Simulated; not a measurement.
# Relaxation around Al on the Hg site in Al₂HgS₄

Al on the Hg site in Al₂HgS₄, a crystal with space group Fd3̄m: charge state −2, in a supercell of 56 atoms whose total spin moment was set to 1 μB. The atoms were relaxed with PBEsol.

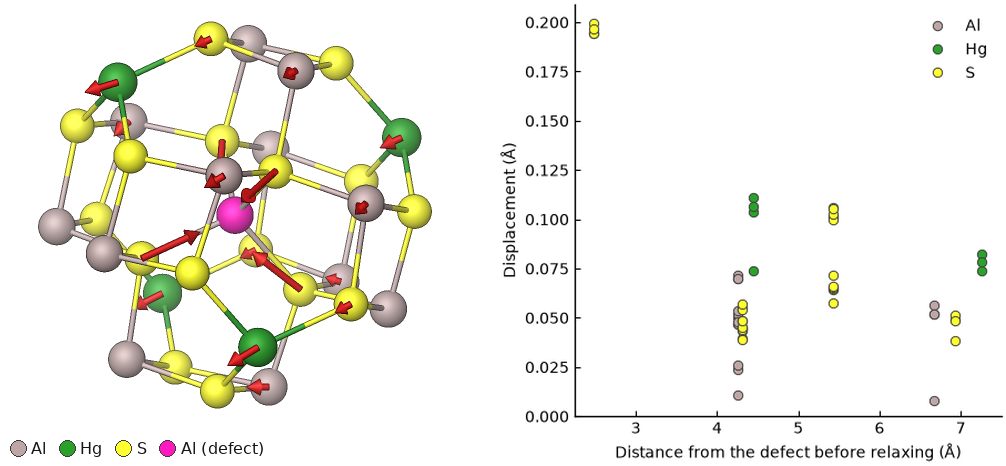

Left: the surroundings of the defect before relaxing, with arrows 8 times as long as the displacements. Right: how far each other atom moves.

The nearest neighbours of the Al atom are four S. Their distance from it shrinks from 2.49 to 2.29 Å on average. The largest displacement of another atom is 0.20 Å; beyond 5.1 Å, half the shortest distance between a defect and its periodic image, no atom moves by more than 0.11 Å.

Cost of the run (relaxation of atoms, PBEsol, spin-polarised, Al17Hg7S32, 56 atoms, charge -2, k-mesh 1×1×1, cutoff 420 eV): 2.5 min of wall time on 4 threads of Arm Neoverse V1, shared host.
